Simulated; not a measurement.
# Charge state −1 of K_Pd in K2PdCl4 (P4/mmm)

Aim: the structure, spin and electronic states of K_Pd in K2PdCl4 (P4/mmm) with charge −1. The model is a cell of 56 host atoms with 1 Pd taken out and 1 K put in.

Calculated with an electronic-structure code; plane-wave PAW DFT, PBEsol; relaxation and single points of a defect supercell at fixed charge in a uniform background.

## Step 1: Starting point

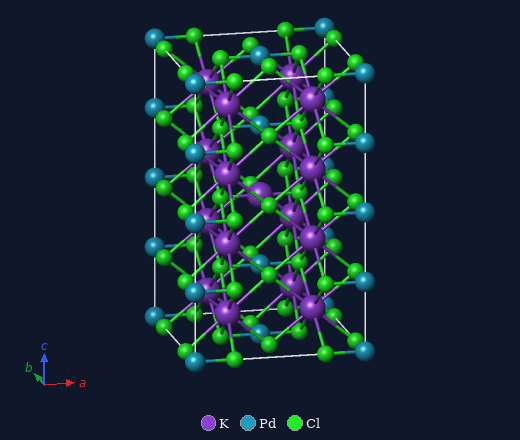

Start, viewed slightly off an axis; potassium purple, palladium blue, chlorine green. Some periodic images of atoms are drawn too.

The cell holds 56 atoms: 17 K, 7 Pd and 32 Cl. Cell: a = 9.890 Å, b = 9.890 Å, c = 16.353 Å, α = 90.0°, β = 90.0°, γ = 90.0°. It derives from K2PdCl4 (space group P4/mmm). Nearest the centre at fractional (0.500, 0.500, 0.500): K34 at 0.00 Å, Cl38 at 2.29 Å, Cl42 at 2.29 Å, Cl39 at 2.29 Å, Cl36 at 2.29 Å, K16 at 4.05 Å, K30 at 4.05 Å, K31 at 4.05 Å. The cell carries charge −1.

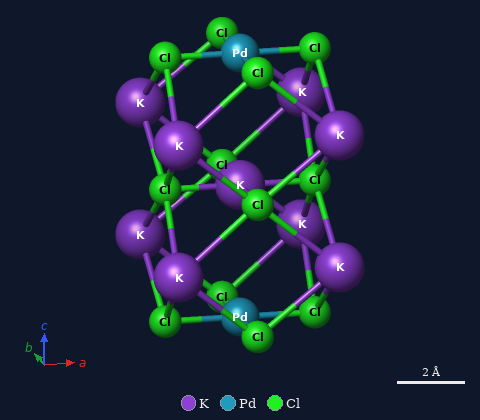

The atoms within 5 Å of the centre.

Structure file:

```xyz
56
Lattice="6.9936 6.9936 0.0000 -6.9936 6.9936 0.0000 0.0000 0.0000 16.3525" Properties=species:S:1:pos:R:3 pbc="T T T"
K    -3.4968    6.9936    2.0441
K     3.4968    6.9936    2.0441
K     0.0000    3.4968    2.0441
K     0.0000   10.4904    2.0441
Pd    0.0000    0.0000    0.0000
Pd    0.0000    6.9936    0.0000
Cl   -5.3717    5.3717    0.0000
Cl    1.6219    5.3717    0.0000
Cl    1.6219    1.6219    0.0000
Cl    1.6219    8.6155    0.0000
Cl   -1.6219    5.3717    0.0000
Cl    5.3717    5.3717    0.0000
Cl   -1.6219    1.6219    0.0000
Cl   -1.6219    8.6155    0.0000
K    -3.4968    6.9936    6.1322
K     3.4968    6.9936    6.1322
K     0.0000    3.4968    6.1322
K     0.0000   10.4904    6.1322
Pd    0.0000    0.0000    4.0881
Pd    0.0000    6.9936    4.0881
Cl   -5.3717    5.3717    4.0881
Cl    1.6219    5.3717    4.0881
Cl    1.6219    1.6219    4.0881
Cl    1.6219    8.6155    4.0881
Cl   -1.6219    5.3717    4.0881
Cl    5.3717    5.3717    4.0881
Cl   -1.6219    1.6219    4.0881
Cl   -1.6219    8.6155    4.0881
K    -3.4968    6.9936   10.2203
K     3.4968    6.9936   10.2203
K     0.0000    3.4968   10.2203
K     0.0000   10.4904   10.2203
Pd    0.0000    0.0000    8.1763
K     0.0000    6.9936    8.1763
Cl   -5.3717    5.3717    8.1763
Cl    1.6219    5.3717    8.1763
Cl    1.6219    1.6219    8.1763
Cl    1.6219    8.6155    8.1763
Cl   -1.6219    5.3717    8.1763
Cl    5.3717    5.3717    8.1763
Cl   -1.6219    1.6219    8.1763
Cl   -1.6219    8.6155    8.1763
K    -3.4968    6.9936   14.3084
K     3.4968    6.9936   14.3084
K     0.0000    3.4968   14.3084
K     0.0000   10.4904   14.3084
Pd    0.0000    0.0000   12.2644
Pd    0.0000    6.9936   12.2644
Cl   -5.3717    5.3717   12.2644
Cl    1.6219    5.3717   12.2644
Cl    1.6219    1.6219   12.2644
Cl    1.6219    8.6155   12.2644
Cl   -1.6219    5.3717   12.2644
Cl    5.3717    5.3717   12.2644
Cl   -1.6219    1.6219   12.2644
Cl   -1.6219    8.6155   12.2644
```

Screening for the image-charge correction: ε∞ = (2.99, 2.99, 2.47), ε0 = (5.62, 5.62, 4.55), from a response run on this crystal (DFPT, PBEsol) at that run's own cell.

The cell's shortest repeat is 9.9 Å.

## Step 2: Relaxing the atoms, PBEsol

Each atom starts 0.05 Å or so off its site in a random direction: a symmetric start keeps its symmetry, and would miss off-centre moves and Jahn–Teller distortions. Forces are taken at one point at (¼, ¼, ¼). The cell holds 1 electron more than the neutral one, with a uniform background that keeps it neutral on the whole.

qm1.relax/input.yaml reads:

```yaml
crystal:
  lattice:
    - [6.99361511, 6.99361511, 0.0]
    - [-6.99361511, 6.99361511, 0.0]
    - [0.0, 0.0, 4.08812543]
  atoms:
    - { symbol: K, position: [0.25, 0.75, 0.5] }
    - { symbol: K, position: [0.75, 0.25, 0.5] }
    - { symbol: K, position: [0.25, 0.25, 0.5] }
    - { symbol: K, position: [0.75, 0.75, 0.5] }
    - { symbol: Pd, position: [0.0, 0.0, 0.0] }
    - { symbol: Pd, position: [0.5, 0.5, 0.0] }
    - { symbol: Cl, position: [0.0, 0.76809166, 0.0] }
    - { symbol: Cl, position: [0.5, 0.26809166, 0.0] }
    - { symbol: Cl, position: [0.23190834, 0.0, 0.0] }
    - { symbol: Cl, position: [0.73190834, 0.5, 0.0] }
    - { symbol: Cl, position: [0.26809166, 0.5, 0.0] }
    - { symbol: Cl, position: [0.76809166, 0.0, 0.0] }
    - { symbol: Cl, position: [0.0, 0.23190834, 0.0] }
    - { symbol: Cl, position: [0.5, 0.73190834, 0.0] }
  supercell: [1, 1, 4]
  defects: [{ substitution: { at: 33, symbol: K } }]
total_charge: -1
basis:
  ecutwfc: 420
  xc_grid: 2
hamiltonian:
  xc: pbesol
kpoints:
  mp_grid: { grid: [1, 1, 1], shift: [0.25, 0.25, 0.25] }
scf:
  occupations: { method: fixed }
  max_iter: 100
output:
  forces: true
  charged_corrections: { epsilon: [2.99, 2.99, 2.47], static_epsilon: [5.62, 5.62, 4.55] }
relax:
  f_tol: 0.02
  max_steps: 80
  random_displacement: { amplitude: 0.05, seed: 6688 }
checkpoint:
  write: "../qm1.relax.run"
  compress: false
  write_wavefunctions: true
  write_every: 100000
```

On the command line:

```sh
$ dft run input.yaml --threads 4 --pin off --max-ram 7536MiB --backend cpu --events-out ev --progress --plain --runs-dir out
```

Numbers of over 12 decimals in the logs are rounded to 6 here.

Output:

```text
[... repeated set-up lines and file paths are left out, and long positions are rounded to six places ...]
Engine: dft, aarch64-unknown-linux-gnu
Pseudopotentials: kind: paw
Pseudopotential: K, paw, valence charge 9, recommended cutoff 420 eV (normal), K.paw
Pseudopotential: Pd, paw, valence charge 18, recommended cutoff 420 eV (normal), Pd.paw
Pseudopotential: Cl, paw, valence charge 7, recommended cutoff 420 eV (normal), Cl.paw
Functional definition: PBEsol
  exchange = pbesol_x
  correlation = pbesol_c
Crystal: 56 atoms, lattice volume = 1599.623 Å³
Basis set: ecut = 420 eV, 31131 PW (Γ), exchange–correlation on 144×144×240 points (8 copies of the dense FFT grid, shifted against one another)
Bands: 308, of which v1, the nominal top of the filled ones, is band 252 counted from 1 (251 counted from 0)
Symmetry: 1 space group operations
k-points: 1
Non-local potential: K, projectors of the file, l = 0: 3, l = 1: 2, l = 2: 2
Non-local potential: Pd, projectors of the file, l = 0: 2, l = 1: 2, l = 2: 2, l = 3: 1
Non-local potential: Cl, projectors of the file, l = 0: 2, l = 1: 2, l = 2: 2
PAW form: soft (Blöchl's): semilocal exchange-correlation on the pseudo side does not see the compensation charge
PAW frozen core: K, regenerated for the run's functional, and the local potential with it (the file was generated under x = pbe(κ = 0.804, μ = 0.219515), c = pbe(β = 0.066725))
PAW frozen core: Pd, regenerated for the run's functional, and the local potential with it (the file was generated under x = pbe(κ = 0.804, μ = 0.219515), c = pbe(β = 0.066725))
PAW frozen core: Cl, regenerated for the run's functional, and the local potential with it (the file was generated under x = pbe(κ = 0.804, μ = 0.219515), c = pbe(β = 0.066725))
PAW one-centre angular grid: K, 110 points (default); XC on 64 Gauss nodes
PAW one-centre angular grid: Pd, 590 points (default); XC on 64 Gauss nodes
PAW one-centre angular grid: Cl, 110 points (default); XC on 64 Gauss nodes
Initial density: superposition of atomic densities (neutral atoms scaled as one to the charged cell's electrons: chi_scale 0, normalization atom), corrected by the library's trained network
Initial wavefunctions: pseudopotential atomic-orbital guess
Functional: x = pbesol(κ = 0.804, μ = 0.123457), c = pbesol(β = 0.046)
SCF iter   1: F=—  HF=-108136.032517 eV  |F-HF|=—  |Δ(HF+E_count)|=         —  Δρ=9.08e-3  dr2=2.63e0  ethr=1.77e-3  ⟨swp⟩=5.0  Hψ=931  notcnv=0  defer=52
preconditioner: auto → Resta (q_TF=auto, 2.251 Å⁻¹)  ε∞=3.3  [insulator: Δε(μ)=1.500 eV  Ē_g=12.478 eV  n_scr=302 (ndim 8)  ℏωp=18.9 eV  f_vac=0.142  ε∞_Penn≈3.3]
SCF iter   2: F=—  HF=-108135.454125 eV  |F-HF|=—  |Δ(HF+E_count)|=   5.78e-1  Δρ=4.87e-3  dr2=6.85e-1  ethr=5.23e-4  ⟨swp⟩=3.0  Hψ=463  notcnv=0  defer=54
SCF iter   3: F=—  HF=-108135.307752 eV  |F-HF|=—  |Δ(HF+E_count)|=   1.46e-1  Δρ=1.90e-3  dr2=2.09e-1  ethr=1.36e-4  ⟨swp⟩=3.0  Hψ=448  notcnv=0  defer=53
SCF iter   4: F=—  HF=-108135.365023 eV  |F-HF|=—  |Δ(HF+E_count)|=   5.73e-2  Δρ=2.19e-2  dr2=2.39e1  ethr=4.15e-5  ⟨swp⟩=2.0  Hψ=389  notcnv=0  defer=54  recentre
SCF iter   5: F=—  HF=-108135.253203 eV  |F-HF|=—  |Δ(HF+E_count)|=   1.12e-1  Δρ=1.05e-3  dr2=7.87e-2  ethr=4.15e-5  ⟨swp⟩=2.0  Hψ=337  notcnv=0  defer=50
SCF iter   6: F=—  HF=-108135.244638 eV  |F-HF|=—  |Δ(HF+E_count)|=   8.57e-3  Δρ=1.03e-3  dr2=6.44e-2  ethr=1.56e-5  ⟨swp⟩=2.0  Hψ=439  notcnv=0  defer=52
SCF iter   7: F=—  HF=-108135.241589 eV  |F-HF|=—  |Δ(HF+E_count)|=   3.05e-3  Δρ=1.09e-3  dr2=5.74e-2  ethr=1.28e-5  ⟨swp⟩=2.0  Hψ=260  notcnv=0  defer=52
SCF iter   8: F=—  HF=-108135.239925 eV  |F-HF|=—  |Δ(HF+E_count)|=   1.66e-3  Δρ=1.02e-3  dr2=5.11e-2  ethr=1.14e-5  ⟨swp⟩=1.0  Hψ=259  notcnv=0  defer=50
SCF iter   9: F=—  HF=-108135.239244 eV  |F-HF|=—  |Δ(HF+E_count)|=   6.81e-4  Δρ=9.59e-4  dr2=4.78e-2  ethr=1.01e-5  ⟨swp⟩=1.0  Hψ=259  notcnv=0  defer=49
SCF iter  10: F=—  HF=-108135.238189 eV  |F-HF|=—  |Δ(HF+E_count)|=   1.06e-3  Δρ=9.34e-4  dr2=4.51e-2  ethr=9.49e-6  ⟨swp⟩=1.0  Hψ=259  notcnv=0  defer=49
SCF iter  11: F=—  HF=-108135.237443 eV  |F-HF|=—  |Δ(HF+E_count)|=   7.47e-4  Δρ=9.02e-4  dr2=4.27e-2  ethr=8.95e-6  ⟨swp⟩=1.0  Hψ=259  notcnv=0  defer=49
SCF iter  12: F=—  HF=-108135.240567 eV  |F-HF|=—  |Δ(HF+E_count)|=   3.12e-3  Δρ=1.95e-2  dr2=2.06e1  ethr=8.48e-6  ⟨swp⟩=1.0  Hψ=336  notcnv=0  defer=49  recentre
SCF iter  13: F=—  HF=-108135.236731 eV  |F-HF|=—  |Δ(HF+E_count)|=   3.84e-3  Δρ=8.56e-4  dr2=3.98e-2  ethr=8.48e-6  ⟨swp⟩=1.0  Hψ=259  notcnv=0  defer=49
SCF iter  14: F=—  HF=-108135.235734 eV  |F-HF|=—  |Δ(HF+E_count)|=   9.97e-4  Δρ=7.83e-4  dr2=3.34e-2  ethr=7.90e-6  ⟨swp⟩=1.0  Hψ=259  notcnv=0  defer=49
SCF iter  15: F=—  HF=-108135.235498 eV  |F-HF|=—  |Δ(HF+E_count)|=   2.37e-4  Δρ=3.97e-3  dr2=8.46e-1  ethr=6.63e-6  ⟨swp⟩=1.0  Hψ=259  notcnv=0  defer=49  recentre
SCF iter  16: F=—  HF=-108135.235294 eV  |F-HF|=—  |Δ(HF+E_count)|=   2.04e-4  Δρ=2.49e-4  dr2=3.43e-3  ethr=6.63e-6  ⟨swp⟩=1.0  Hψ=259  notcnv=0  defer=49
SCF iter  17: F=—  HF=-108135.240473 eV  |F-HF|=—  |Δ(HF+E_count)|=   5.18e-3  Δρ=1.95e-2  dr2=2.04e1  ethr=6.81e-7  ⟨swp⟩=1.0  Hψ=259  notcnv=0  defer=49
SCF iter  18: F=—  HF=-108135.236666 eV  |F-HF|=—  |Δ(HF+E_count)|=   3.81e-3  Δρ=8.19e-4  dr2=3.60e-2  ethr=6.81e-7  ⟨swp⟩=1.0  Hψ=259  notcnv=0  defer=49
SCF iter  19: F=—  HF=-108135.236101 eV  |F-HF|=—  |Δ(HF+E_count)|=   5.65e-4  Δρ=6.53e-4  dr2=2.29e-2  ethr=6.81e-7  ⟨swp⟩=1.0  Hψ=259  notcnv=0  defer=49
SCF iter  20: F=—  HF=-108135.236038 eV  |F-HF|=—  |Δ(HF+E_count)|=   6.31e-5  Δρ=5.54e-4  dr2=1.65e-2  ethr=6.81e-7  ⟨swp⟩=1.0  Hψ=259  notcnv=0  defer=49
SCF iter  21: F=—  HF=-108135.236003 eV  |F-HF|=—  |Δ(HF+E_count)|=   3.46e-5  Δρ=4.39e-4  dr2=1.04e-2  ethr=6.81e-7  ⟨swp⟩=1.0  Hψ=259  notcnv=0  defer=49
SCF iter  22: F=—  HF=-108135.235974 eV  |F-HF|=—  |Δ(HF+E_count)|=   2.95e-5  Δρ=1.12e-4  dr2=6.75e-4  ethr=6.81e-7  ⟨swp⟩=1.0  Hψ=259  notcnv=0  defer=49
SCF iter  23: F=—  HF=-108135.235973 eV  |F-HF|=—  |Δ(HF+E_count)|=   8.20e-7  Δρ=1.90e-5  dr2=1.74e-5  ethr=1.34e-7  ⟨swp⟩=1.0  Hψ=259  notcnv=0  defer=49
SCF iter  24: F=—  HF=-108135.235976 eV  |F-HF|=—  |Δ(HF+E_count)|=   2.91e-6  Δρ=1.73e-4  dr2=1.60e-3  ethr=3.46e-9  ⟨swp⟩=1.0  Hψ=259  notcnv=0  defer=49
SCF iter  25: F=—  HF=-108135.235990 eV  |F-HF|=—  |Δ(HF+E_count)|=   1.43e-5  Δρ=3.60e-4  dr2=6.92e-3  ethr=3.46e-9  ⟨swp⟩=1.0  Hψ=259  notcnv=0  defer=49  recentre
SCF iter  26: F=—  HF=-108135.235980 eV  |F-HF|=—  |Δ(HF+E_count)|=   1.04e-5  Δρ=3.46e-4  dr2=6.47e-3  ethr=3.46e-9  ⟨swp⟩=1.0  Hψ=259  notcnv=0  defer=49
[...]
SCF 1 converged in 30 iterations: F = -108135.235973 eV  dr2 = 3.03e-7
  greatest PAW one-centre occupation: 0.999 electrons in one spin orbital (limit 2), on the Pd atom at site 19 (counted from 0), in its partial waves of l = 0
relax step   1: F+E_penalty+E_count = -108135.23597277 eV  Δ(F+E_penalty+E_count) = +0.000e0 eV  max|allowed force component| = 3.967e0 eV/Å  Δτ_max = 0.0000 Å  (30 SCF iters, dr2 threshold 1.00e-5 eV, accepted)
[... the SCF cycles and remarks between the steps are left out from here to the last step ...]
relax step   2: F+E_penalty+E_count = -108138.20571426 eV  Δ(F+E_penalty+E_count) = -2.970e0 eV  max|allowed force component| = 1.878e0 eV/Å  Δτ_max = 0.1950 Å  (6 SCF iters, dr2 threshold 1.00e-4 eV, accepted)
relax step   3: F+E_penalty+E_count = -108139.53319244 eV  Δ(F+E_penalty+E_count) = -1.327e0 eV  max|allowed force component| = 6.771e-1 eV/Å  Δτ_max = 0.1902 Å  (6 SCF iters, dr2 threshold 1.00e-4 eV, accepted)
relax step   4: F+E_penalty+E_count = -108139.87342205 eV  Δ(F+E_penalty+E_count) = -3.402e-1 eV  max|allowed force component| = 1.963e-1 eV/Å  Δτ_max = 0.2000 Å  (6 SCF iters, dr2 threshold 5.96e-5 eV, accepted)
relax step   5: F+E_penalty+E_count = -108139.94573843 eV  Δ(F+E_penalty+E_count) = -7.232e-2 eV  max|allowed force component| = 9.513e-2 eV/Å  Δτ_max = 0.1963 Å  (8 SCF iters, dr2 threshold 3.24e-6 eV, accepted)
relax step   6: F+E_penalty+E_count = -108139.96482284 eV  Δ(F+E_penalty+E_count) = -1.908e-2 eV  max|allowed force component| = 1.035e-1 eV/Å  Δτ_max = 0.1083 Å  (7 SCF iters, dr2 threshold 7.60e-7 eV, accepted)
relax step   7: F+E_penalty+E_count = -108139.98579694 eV  Δ(F+E_penalty+E_count) = -2.097e-2 eV  max|allowed force component| = 3.043e-2 eV/Å  Δτ_max = 0.1964 Å  (8 SCF iters, dr2 threshold 2.52e-6 eV, accepted)
relax step   8: F+E_penalty+E_count = -108139.95319376 eV  Δ(F+E_penalty+E_count) = +3.260e-2 eV  max|allowed force component| = 1.420e-1 eV/Å  Δτ_max = 0.2000 Å  (9 SCF iters, rejected (line search))
relax step   9: F+E_penalty+E_count = -108139.99365174 eV  Δ(F+E_penalty+E_count) = -7.855e-3 eV  max|allowed force component| = 1.211e-2 eV/Å  Δτ_max = 0.0988 Å  (9 SCF iters, accepted)
SCF iter   1: F=—  HF=-108140.006145 eV  |F-HF|=—  |Δ(HF+E_count)|=         —  Δρ=1.58e-3  dr2=3.90e-2  ethr=6.78e-5  ⟨swp⟩=4.0  Hψ=622  notcnv=0  defer=54
SCF iter   2: F=—  HF=-108139.995131 eV  |F-HF|=—  |Δ(HF+E_count)|=   1.10e-2  Δρ=6.55e-4  dr2=3.91e-3  ethr=7.73e-6  ⟨swp⟩=2.0  Hψ=546  notcnv=0  defer=53
SCF iter   3: F=—  HF=-108139.994191 eV  |F-HF|=—  |Δ(HF+E_count)|=   9.40e-4  Δρ=2.10e-4  dr2=4.15e-4  ethr=7.75e-7  ⟨swp⟩=2.0  Hψ=506  notcnv=0  defer=51
SCF iter   4: F=—  HF=-108139.994215 eV  |F-HF|=—  |Δ(HF+E_count)|=   2.38e-5  Δρ=1.36e-4  dr2=3.68e-4  ethr=8.24e-8  ⟨swp⟩=2.0  Hψ=511  notcnv=0  defer=50
SCF iter   5: F=—  HF=-108139.994190 eV  |F-HF|=—  |Δ(HF+E_count)|=   2.50e-5  Δρ=2.04e-5  dr2=6.69e-6  ethr=7.30e-8  ⟨swp⟩=2.0  Hψ=511  notcnv=0  defer=49
SCF iter   6: F=—  HF=-108139.995019 eV  |F-HF|=—  |Δ(HF+E_count)|=   8.29e-4  Δρ=6.85e-6  dr2=9.93e-7  ethr=1.33e-9  ⟨swp⟩=2.0  Hψ=505  notcnv=0  defer=49
SCF iter   7: F=—  HF=-108139.995019 eV  |F-HF|=—  |Δ(HF+E_count)|=   6.13e-7  Δρ=6.98e-6  dr2=1.00e-6  ethr=1.97e-10  ⟨swp⟩=3.0  Hψ=512  notcnv=0  defer=49
SCF iter   8: F=-108139.995019 eV  HF=-108139.995019 eV  |F-HF|=4.35e-8  |Δ(HF+E_count)|=   1.53e-7  Δρ=1.20e-6  dr2=2.32e-8  ethr=1.98e-11  ⟨swp⟩=3.0  Hψ=1186  notcnv=0
SCF 10 converged in 8 iterations: F = -108139.995019 eV  dr2 = 2.32e-8
relax step  10: F+E_penalty+E_count = -108139.99501910 eV  Δ(F+E_penalty+E_count) = -1.367e-3 eV  max|allowed force component| = 5.961e-3 eV/Å  Δτ_max = 0.0512 Å  (8 SCF iters, accepted)
NSCF: frozen V_eff on 1 k-points
the band table was solved once a step of the walk had ended and its energy, with any forces and stress, was formed, with the checks that follow a solve (1415 applications of the Hamiltonian). They found nothing against the state; [...]
SCF converged after 8 iterations
Free energy (F): -108139.995019 eV
Harris-Foulkes:  -108139.995019 eV  (|F-HF|=4.35e-8)
Internal energy: -108139.995019 eV  (E = F + TS)
E sigma→0 (E₀):  -108139.995019 eV
Fermi energy:    2.950836 eV
--- Per-component energies (eV) ---
  E_band       = -5413.498028
  E_kinetic    = 13075.132382
  E_local      = -49552.205802  (includes V_loc(G=0)·N_el)
  E_nonlocal   = 2697.235640
  E_hartree    = 19620.328814
  E_xc         = -6840.553642
  E_vxc        = -8152.617744  (∫ρ·V_xc dr)
  E_paw        = -59283.975667  (= ΣΔE_a)
  E_vpaw       = -2721.699150  (= ΣTr[D̂ρ^β])
  E_aug_tail   = 0.004353  (compensation charges beyond the density's cutoff)
  E_ewald      = -27862.422642
  E_core_change = 6.461544  (= ΣΔE_core)
  E_smearing   = -0.000000  (= −TS)
  E_closure    = 0.000000  (closes the sum)
  E_deformation_potential = -10.193468  (in the stress; not in F)
  Σ components = -108139.995019   (vs F -108139.995019, Δ=0.00e0)
--- Forces (eV/Å), atoms counted from 1 ---
  atom   1  K      0.00068837    -0.00001334     0.00289049
  atom   2  K     -0.00123957     0.00020983     0.00247045
  [... 12 atoms left out ...]
  atom  15  K     -0.00513211     0.00030017     0.00099656
  atom  16  K      0.00529281    -0.00002900     0.00253725
  [... 13 atoms left out ...]
  atom  30  K      0.00026404    -0.00009250    -0.00353829
  atom  31  K      0.00020269    -0.00125351    -0.00128777
  atom  32  K     -0.00007053     0.00112476    -0.00330820
  [... 1 atom left out ...]
  atom  34  K      0.00134886     0.00089084    -0.00393030
  [... 1 atom left out ...]
  atom  36  Cl    -0.00142367    -0.00063371     0.00249406
  [... 1 atom left out ...]
  atom  38  Cl    -0.00055822     0.00004110     0.00219578
  atom  39  Cl     0.00052038     0.00198977     0.00203054
  [... 2 atoms left out ...]
  atom  42  Cl     0.00051614    -0.00227443     0.00343980
  [... 14 atoms left out ...]
  max |Σ_I F_I| component: 2.10e-5 eV/Å
--- Charged-cell corrections in eV (Makov–Payne, q = -1.000 e, ε = [5.620, 5.620, 4.550]) ---
  F (periodic)     = -108139.995019  (uncorrected; the corrections below are reported, never added to it)
  E_corr1          = +0.284451  (monopole, q²α_M/2ε̄L, of the cell on which ε is isotropic)
  F Makov-Payne    = -108139.710568  (F + E_corr1; no measured alignment; for a localised charge, not one spread in a band: unchecked)
  no potential alignment in this run, which stands beside a crystal: run the host's input off dft write-host-input, and read the two finished runs by dft place-levels (neither reads a slab, a wire or a sheet, whose cell leaves a vacuum)
--- Band table (eV) ---
  k-point 0: bands = ["-80.9681", "-80.9306", "-80.9018", "-80.7998", [... 300 left out ...] "10.5009", "10.5327", "10.5459", "10.5559"]
--- Relaxed structure (10 steps of the walk, 9 accepted, 0 SCFs on fresh bases) ---
  F+E_penalty+E_count = -108139.99501910 eV   max|allowed force component| = 5.961e-3 eV/Å
  atoms:
    - { symbol: K, position: [0.247922, 0.751749, 0.127168] }
    - { symbol: K, position: [0.752317, 0.247379, 0.127183] }
    [... 12 atoms left out ...]
    - { symbol: K, position: [0.258643, 0.740870, 0.382710] }
    - { symbol: K, position: [0.741473, 0.258240, 0.382667] }
    [... 13 atoms left out ...]
    - { symbol: K, position: [0.756916, 0.242853, 0.615455] }
    - { symbol: K, position: [0.243098, 0.242487, 0.615239] }
    - { symbol: K, position: [0.757042, 0.756581, 0.615404] }
    [... 1 atom left out ...]
    - { symbol: K, position: [0.499956, 0.499602, 0.554667] }
    [... 1 atom left out ...]
    - { symbol: Cl, position: [0.499859, 0.221920, 0.502904] }
    [... 1 atom left out ...]
    - { symbol: Cl, position: [0.777696, 0.499869, 0.502991] }
    - { symbol: Cl, position: [0.222271, 0.499187, 0.502924] }
    [... 2 atoms left out ...]
    - { symbol: Cl, position: [0.500423, 0.777304, 0.502894] }
    [... 14 atoms left out ...]
```

Wall time 4.4 min (4 threads of Arm Neoverse V2, shared host); peak memory 2.8 GiB.

(Part 1 of 2 ends here.)

[Logs are printed without paths, hosts, clocks, repeated set-up lines and the standing remarks that a program may print on its own settings, such as how far it seeks lower states.]

[Hosts, paths, dates, database ids (printed as entryN), source tags and the programs' standing remarks are cut or masked in the printed files.]

[A defect's name tells the site on which it was built; relaxed atoms can leave that site.]

[For some hosts the program warned that the k-mesh of the response run may be too coarse for force constants and the static dielectric constant; such warnings are not shown here.]
